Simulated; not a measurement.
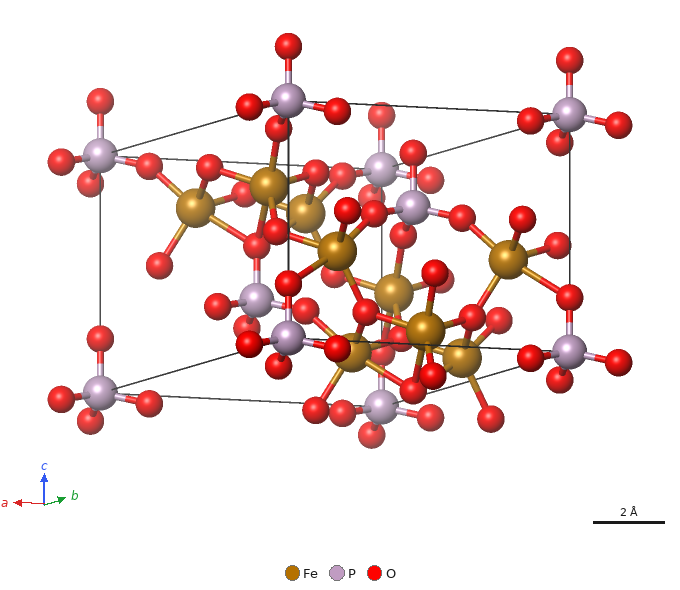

The starting structure (ball-and-stick view of the cell 3 times as large as that of the calculation, set on its symmetry axes, seen at an oblique angle; bonded neighbours outside the cell are drawn too).

## Geometry relaxation of Fe3PO7 (part 1 of 3)

Fe3PO7 (R3m, 11 atoms in the cell), computed with DFT PBE+U, scalar-relativistic, plane waves, PAW, Ueff = 4 eV on Fe d, spin-polarised.

The structure derives from an entry of the Crystallography Open Database. Figures and captions count atoms from 1; the log counts them from 0 in places.

## Output
```
Fe: projections on atomic orbitals take those of the free atom [Ne] 3s2 3p6 3d6 4s2, of charge +0.00 (hamiltonian.pseudopotentials.projection_atoms); the dataset's partial waves leave at most 1.1e-6 of an orbital's norm unspanned inside its sphere
P: projections on atomic orbitals take those of the free atom [Ne] 3s2 3p3, of charge +0.00 (hamiltonian.pseudopotentials.projection_atoms); the dataset's partial waves leave at most 1.0e-7 of an orbital's norm unspanned inside its sphere
O: projections on atomic orbitals take those of the free atom [He] 2s2 2p4, of charge +0.00 (hamiltonian.pseudopotentials.projection_atoms); the dataset's partial waves leave at most 1.9e-8 of an orbital's norm unspanned inside its sphere
hamiltonian.hubbard.sites[].starting_ns: atoms 0, 1, 2 take their starting occupation matrices from start.occupation_matrices, whose run converged (SHA-256 )
Engine: dft, x86_64-unknown-linux-gnu
Pseudopotentials: kind: paw
Pseudopotential: Fe, paw, valence charge 16, recommended cutoff 420 eV (normal), Fe.paw
Pseudopotential: P, paw, valence charge 5, recommended cutoff 420 eV (normal), P.paw
Pseudopotential: O, paw, valence charge 6, recommended cutoff 420 eV (normal), O.paw
Functional definition: PBE
  parameter kappa = 0.804
  parameter beta = 0.06672455060314922
  exchange = pbe_x(kappa = kappa, mu = beta*pi^2/3)
  correlation = pbe_c(beta = beta)
Crystal: 11 atoms, lattice volume = 134.464 Å³
Basis set: ecut = 420 eV, 2611 PW (Γ), exchange–correlation on 72×72×72 points (8 copies of the dense FFT grid, shifted against one another)
Bands: 65, of which v1, the nominal top of the filled ones, is band 48 counted from 1 (47 counted from 0)
Symmetry: 6 space group operations
Space group: R3m (ITA 160), of the structure as read, at distance tolerance 5.1e-5 Å
Magnetic group: BNS 160.65 (UNI 1295), of the structure as read, at distance tolerance 5.1e-5 Å
k-points: 13 of 64 (time reversal used)
Non-local potential: Fe, projectors of the file, l = 0: 3, l = 1: 2, l = 2: 3, l = 3: 1
Non-local potential: P, projectors of the file, l = 0: 2, l = 1: 2, l = 2: 2
Non-local potential: O, projectors of the file, l = 0: 2, l = 1: 2, l = 2: 1
PAW form: soft (Blöchl's): semilocal exchange-correlation on the pseudo side does not see the compensation charge
PAW one-centre angular grid: Fe, 590 points (default); XC on 64 Gauss nodes
PAW one-centre angular grid: P, 110 points (default); XC on 64 Gauss nodes
PAW one-centre angular grid: O, 110 points (default); XC on 64 Gauss nodes
Initial density: superposition of atomic densities (chi_scale 0.1, normalization cell, long waves kept (reshape's long-wave potential 0.19 eV rms))
Starting moments: Σ|m| = 12.81 μB on 3 of 11 sites
Initial wavefunctions: pseudopotential atomic-orbital guess
Functional: x = pbe(κ = 0.804, μ = 0.2195149727645171), c = pbe(β = 0.06672455060314922)
SCF iter   1: F=—  HF=-18166.795597 eV  |F-HF|=—  |Δ(HF+E_count)|=         —  Δρ=1.53e-1 (↑6.95e-2 ↓1.53e-1)  dr2=7.66e1  dr2_m=3.66e0  M=11.305 μB ∫|m|=11.374 μB  β_m=0.30  ethr=3.10e-3  ⟨swp⟩=6.3  Hψ=6899  notcnv=0  defer=31
preconditioner: auto → Kerker (q_TF=auto, 2.575 Å⁻¹)  [metal: Δε(μ)=0.012 eV  Ē_g=12.992 eV  σ=0.050 eV  W_gap=0.13  n_scr=42 (ndim 8)  ℏωp=27.0 eV  f_vac=0.041  D(μ)=13.27/eV (n_scr^D=176)]
spin=Collinear: Kerker preconditioning applied to the charge; magnetization (m = ρ↑ − ρ↓) channel mixes plain (no charge-response kernel on spin).
SCF iter   2: F=—  HF=-18164.986030 eV  |F-HF|=—  |Δ(HF+E_count)|=    1.81e0  Δρ=8.65e-2 (↑5.61e-2 ↓8.65e-2)  dr2=1.36e1  dr2_m=2.85e0  M=15.000 μB ∫|m|=15.000 μB  β_m=1.00  ethr=3.10e-3  ⟨swp⟩=3.7  Hψ=3780  notcnv=0  defer=188
preconditioner: auto → Resta (q_TF=auto, 2.575 Å⁻¹)  ε∞=5.0  [insulator: Δε(μ)=2.040 eV  Ē_g=13.493 eV  σ=0.050 eV  W_gap=1.00  n_scr=42 (ndim 8)  ℏωp=27.0 eV  f_vac=0.036  D(μ)=0.00/eV (n_scr^D=0)  ε∞_Penn≈5.0]
spin=Collinear: Resta preconditioning applied to the charge; magnetization (m = ρ↑ − ρ↓) channel mixes plain (no charge-response kernel on spin).
SCF iter   3: F=—  HF=-18162.477735 eV  |F-HF|=—  |Δ(HF+E_count)|=    2.51e0  Δρ=3.29e-2 (↑3.29e-2 ↓2.62e-2)  dr2=3.89e0  dr2_m=4.61e-2  M=15.000 μB ∫|m|=15.003 μB  β_m=0.30  ethr=3.10e-3  ⟨swp⟩=3.1  Hψ=3390  notcnv=0  defer=187
SCF iter   4: F=—  HF=-18162.908898 eV  |F-HF|=—  |Δ(HF+E_count)|=   4.31e-1  Δρ=2.49e-2 (↑1.14e-2 ↓2.49e-2)  dr2=7.43e-1  dr2_m=1.88e-1  M=15.000 μB ∫|m|=15.002 μB  β_m=0.30  ethr=3.10e-3  ⟨swp⟩=2.5  Hψ=3121  notcnv=0  defer=185
SCF iter   5: F=—  HF=-18163.314786 eV  |F-HF|=—  |Δ(HF+E_count)|=   4.06e-1  Δρ=1.09e-2 (↑1.09e-2 ↓9.79e-3)  dr2=4.64e-1  dr2_m=9.83e-3  M=15.000 μB ∫|m|=15.005 μB  β_m=1.00  ethr=7.82e-4  ⟨swp⟩=3.7  Hψ=3219  notcnv=0  defer=176
SCF iter   6: F=—  HF=-18163.410683 eV  |F-HF|=—  |Δ(HF+E_count)|=   9.59e-2  Δρ=5.29e-3 (↑4.11e-3 ↓5.29e-3)  dr2=3.37e-2  dr2_m=1.52e-2  M=15.000 μB ∫|m|=15.006 μB  β_m=0.30  ethr=4.88e-4  ⟨swp⟩=2.3  Hψ=2459  notcnv=0  defer=178
SCF iter   7: F=—  HF=-18163.507547 eV  |F-HF|=—  |Δ(HF+E_count)|=   9.69e-2  Δρ=3.08e-3 (↑3.08e-3 ↓2.22e-3)  dr2=1.30e-2  dr2_m=5.27e-3  M=15.000 μB ∫|m|=15.007 μB  β_m=1.00  ethr=3.54e-5  ⟨swp⟩=3.2  Hψ=3452  notcnv=0  defer=177
Mixer restart at iter 7: flushing history
SCF iter   8: F=—  HF=-18163.558324 eV  |F-HF|=—  |Δ(HF+E_count)|=         —  Δρ=2.58e-3 (↑8.67e-4 ↓2.58e-3)  dr2=9.62e-3  dr2_m=1.82e-3  M=15.000 μB ∫|m|=15.007 μB  β_m=0.30  ethr=1.37e-5  ⟨swp⟩=2.1  Hψ=2925  notcnv=0  defer=177
SCF iter   9: F=—  HF=-18163.576884 eV  |F-HF|=—  |Δ(HF+E_count)|=   1.86e-2  Δρ=6.81e-4 (↑6.81e-4 ↓6.40e-4)  dr2=6.20e-4  dr2_m=3.72e-4  M=15.000 μB ∫|m|=15.008 μB  β_m=1.00  ethr=1.01e-5  ⟨swp⟩=2.9  Hψ=2910  notcnv=0  defer=177
SCF iter  10: F=—  HF=-18163.587053 eV  |F-HF|=—  |Δ(HF+E_count)|=   1.02e-2  Δρ=3.67e-4 (↑3.67e-4 ↓2.56e-4)  dr2=3.83e-4  dr2_m=3.79e-5  M=15.000 μB ∫|m|=15.008 μB  β_m=1.00  ethr=6.52e-7  ⟨swp⟩=2.2  Hψ=2804  notcnv=0  defer=177
SCF iter  11: F=—  HF=-18163.592011 eV  |F-HF|=—  |Δ(HF+E_count)|=   4.96e-3  Δρ=2.37e-4 (↑1.15e-4 ↓2.37e-4)  dr2=1.25e-4  dr2_m=1.57e-5  M=15.000 μB ∫|m|=15.009 μB  β_m=0.30  ethr=4.03e-7  ⟨swp⟩=2.2  Hψ=2883  notcnv=0  defer=177
Mixer restart at iter 11: flushing history
spin-set hold released at iteration 11 (settled: charge residual and site-moment steps within their bounds): the magnetisation degrees of freedom join the quasi-Newton model from the next iteration; the mixer history was flushed
SCF iter  12: F=—  HF=-18163.594497 eV  |F-HF|=—  |Δ(HF+E_count)|=   2.49e-3  Δρ=1.27e-4 (↑1.10e-4 ↓1.27e-4)  dr2=4.60e-5  dr2_m=1.12e-5  M=15.000 μB ∫|m|=15.009 μB  β_m=0.65  ethr=1.31e-7  ⟨swp⟩=2.0  Hψ=2767  notcnv=0  defer=177
SCF iter  13: F=—  HF=-18163.597113 eV  |F-HF|=—  |Δ(HF+E_count)|=   2.62e-3  Δρ=3.74e-4 (↑1.48e-4 ↓3.74e-4)  dr2=2.94e-4  dr2_m=2.08e-5  M=15.000 μB ∫|m|=15.009 μB  β_m=0.51  ethr=4.84e-8  ⟨swp⟩=2.6  Hψ=3012  notcnv=0  defer=177
SCF iter  14: F=—  HF=-18163.597062 eV  |F-HF|=—  |Δ(HF+E_count)|=   5.13e-5  Δρ=5.87e-5 (↑4.30e-5 ↓5.87e-5)  dr2=4.81e-6  dr2_m=2.41e-6  M=15.000 μB ∫|m|=15.009 μB  β_m=0.70  ethr=4.84e-8  ⟨swp⟩=2.1  Hψ=2755  notcnv=0  defer=177
SCF iter  15: F=—  HF=-18163.597071 eV  |F-HF|=—  |Δ(HF+E_count)|=   9.34e-6  Δρ=2.52e-5 (↑2.52e-5 ↓2.11e-5)  dr2=2.25e-6  dr2_m=1.96e-7  M=15.000 μB ∫|m|=15.009 μB  β_m=0.76  ethr=5.06e-9  ⟨swp⟩=2.7  Hψ=2416  notcnv=0  defer=177
SCF iter  16: F=—  HF=-18163.597073 eV  |F-HF|=—  |Δ(HF+E_count)|=   2.30e-6  Δρ=1.49e-5 (↑7.61e-6 ↓1.49e-5)  dr2=6.30e-7  dr2_m=3.88e-8  M=15.000 μB ∫|m|=15.009 μB  β_m=0.82  ethr=2.37e-9  ⟨swp⟩=2.1  Hψ=2250  notcnv=0  defer=177
SCF iter  17: F=—  HF=-18163.597074 eV  |F-HF|=—  |Δ(HF+E_count)|=   4.85e-7  Δρ=7.40e-6 (↑3.69e-6 ↓7.40e-6)  dr2=1.75e-7  dr2_m=7.54e-9  M=15.000 μB ∫|m|=15.009 μB  β_m=0.91  ethr=6.63e-10  ⟨swp⟩=2.1  Hψ=2200  notcnv=0  defer=177
SCF iter  18: F=-18163.597074 eV  HF=-18163.597074 eV  |F-HF|=4.04e-9  |Δ(HF+E_count)|=   1.50e-7  Δρ=2.36e-6 (↑1.32e-6 ↓2.36e-6)  dr2=1.35e-8  dr2_m=1.10e-9  M=15.000 μB ∫|m|=15.009 μB  ethr=1.05e-10  ⟨swp⟩=13.5  Hψ=8219  notcnv=0
SCF 1 converged in 18 iterations: F = -18163.597074 eV  dr2 = 1.35e-8
  greatest PAW one-centre occupation: 1.002 electrons in one spin orbital (limit 2), on the Fe atom at site 2 (counted from 0), in its partial waves of l = 1
relax step   1: F+E_penalty+E_count = -18163.59707389 eV  Δ(F+E_penalty+E_count) = +0.000e0 eV  max|allowed force component| = 6.153e-2 eV/Å  Δτ_max = 0.0000 Å  P = -0.252 GPa  Ω = 134.464 Å³  fix = [volume]  reactions: volume -0.252 GPa  (18 SCF iters, dr2 threshold 1.00e-7 eV, accepted)
Initial density: handed on by an earlier stage of this run
Starting moments: Σ|m| = 12.81 μB on 3 of 11 sites; this step starts from the density that it was given
Initial wavefunctions: those handed on with the density
iter 1 solved again at ethr=3.74e-8 eV; its pass at ethr=3.10e-3 eV (dr2=3.55e-5 eV) is discarded
SCF iter   1: F=—  HF=-18163.597284 eV  |F-HF|=—  |Δ(HF+E_count)|=         —  Δρ=1.45e-4 (↑1.36e-4 ↓1.45e-4)  dr2=3.62e-5  dr2_m=9.95e-6  M=15.000 μB ∫|m|=15.009 μB  β_m=0.30  ethr=3.74e-8  ⟨swp⟩=3.0  Hψ=6657  notcnv=0
preconditioner: auto → Resta (q_TF=auto, 2.575 Å⁻¹)  ε∞=5.2  [insulator: Δε(μ)=1.691 eV  Ē_g=13.190 eV  σ=0.050 eV  W_gap=1.00  n_scr=42 (ndim 8)  ℏωp=27.0 eV  f_vac=0.113  D(μ)=0.00/eV (n_scr^D=0)  ε∞_Penn≈5.2]
spin=Collinear: Resta preconditioning applied to the charge; magnetization (m = ρ↑ − ρ↓) channel mixes plain (no charge-response kernel on spin).
SCF iter   2: F=—  HF=-18163.597283 eV  |F-HF|=—  |Δ(HF+E_count)|=   6.06e-7  Δρ=9.45e-5 (↑9.34e-5 ↓9.45e-5)  dr2=1.28e-5  dr2_m=5.16e-6  M=15.000 μB ∫|m|=15.009 μB  β_m=0.50  ethr=3.74e-8  ⟨swp⟩=1.7  Hψ=1780  notcnv=0
SCF iter   3: F=—  HF=-18163.597286 eV  |F-HF|=—  |Δ(HF+E_count)|=   2.81e-6  Δρ=4.56e-5 (↑3.50e-5 ↓4.56e-5)  dr2=3.94e-6  dr2_m=7.14e-7  M=15.000 μB ∫|m|=15.009 μB  β_m=0.49  ethr=1.35e-8  ⟨swp⟩=2.0  Hψ=2525  notcnv=0
SCF iter   4: F=—  HF=-18163.597286 eV  |F-HF|=—  |Δ(HF+E_count)|=   6.63e-8  Δρ=1.32e-5 (↑7.91e-6 ↓1.32e-5)  dr2=4.15e-7  dr2_m=5.16e-8  M=15.000 μB ∫|m|=15.009 μB  β_m=0.50  ethr=4.15e-9  ⟨swp⟩=2.2  Hψ=2501  notcnv=0
SCF iter   5: F=—  HF=-18163.597286 eV  |F-HF|=—  |Δ(HF+E_count)|=   2.64e-8  Δρ=4.48e-6 (↑3.43e-6 ↓4.48e-6)  dr2=7.74e-8  dr2_m=4.41e-9  M=15.000 μB ∫|m|=15.009 μB  β_m=0.66  ethr=4.37e-10  ⟨swp⟩=2.2  Hψ=2240  notcnv=0
SCF iter   6: F=—  HF=-18163.597286 eV  |F-HF|=—  |Δ(HF+E_count)|=   2.26e-8  Δρ=1.48e-6 (↑1.36e-6 ↓1.48e-6)  dr2=7.48e-9  dr2_m=4.51e-10  M=15.000 μB ∫|m|=15.009 μB  β_m=0.72  ethr=8.14e-11  ⟨swp⟩=2.2  Hψ=2421  notcnv=0
SCF iter   7: F=-18163.597286 eV  HF=-18163.597286 eV  |F-HF|=2.47e-10  |Δ(HF+E_count)|=   4.21e-9  Δρ=7.73e-7 (↑4.58e-7 ↓7.73e-7)  dr2=1.71e-9  dr2_m=1.51e-10  M=15.000 μB ∫|m|=15.009 μB  ethr=7.88e-12  ⟨swp⟩=2.8  Hψ=5363  notcnv=0
SCF 2 converged in 7 iterations: F = -18163.597286 eV  dr2 = 1.71e-9
relax step   2: F+E_penalty+E_count = -18163.59728622 eV  Δ(F+E_penalty+E_count) = -2.123e-4 eV  max|allowed force component| = 3.777e-2 eV/Å  Δτ_max = 0.0015 Å  P = -0.178 GPa  Ω = 134.464 Å³  energy of the carried Pulay correction = +4.598e-15 eV  fix = [volume]  reactions: volume -0.178 GPa  (7 SCF iters, dr2 threshold 2.37e-7 eV, accepted)
iter 1 solved again at ethr=7.04e-8 eV; its pass at ethr=3.10e-3 eV (dr2=6.69e-5 eV) is discarded
```

Cost: the PBE+U fixed-volume relaxation behind this (11 atoms in its input) took 13 s of wall time on 8 threads of Intel Xeon 6975P-C (Granite Rapids), with a peak memory of 0.83 GiB. The command was `dft run input.yaml --threads 8 --pin off --max-ram 22528MiB --backend cpu --events-out ev --progress --plain --runs-dir out`. The host was shared, so the time is rough. The program was a development build.
